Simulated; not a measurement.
# AlN: infrared lines

AlN, cubic, space group F4̄3m (No. 216); a = 4.401 Å. The modes were computed with PBE by linear response (a plane-wave cutoff of 1143 eV and 8 × 8 × 8 k-points), at the computed lattice constants. Each line is drawn with a width of 10 cm⁻¹, chosen for the plot; the lines are those of transverse modes, and the longitudinal ones of polar modes lie higher.

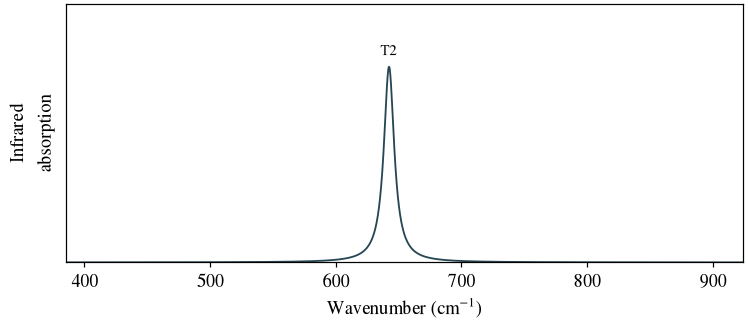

With two atoms in the primitive cell there are 3 optical modes. The two transverse ones lie at 642.4 cm⁻¹; the longitudinal one is lifted by its electric field. The vibrations raise the dielectric constant from 4.58 (electrons alone) to 8.46. By the Lyddane–Sachs–Teller relation the longitudinal partner of the single infrared mode then lies at 873 cm⁻¹.

This is not the usual form of AlN, which has the space group P6₃mc.

Run time: 8.6 s on 4 threads of Arm Neoverse V2, shared host (DFPT phonons, PBE, AlN, 2 atoms, k-mesh 8×8×8, cutoff 1142.9 eV).
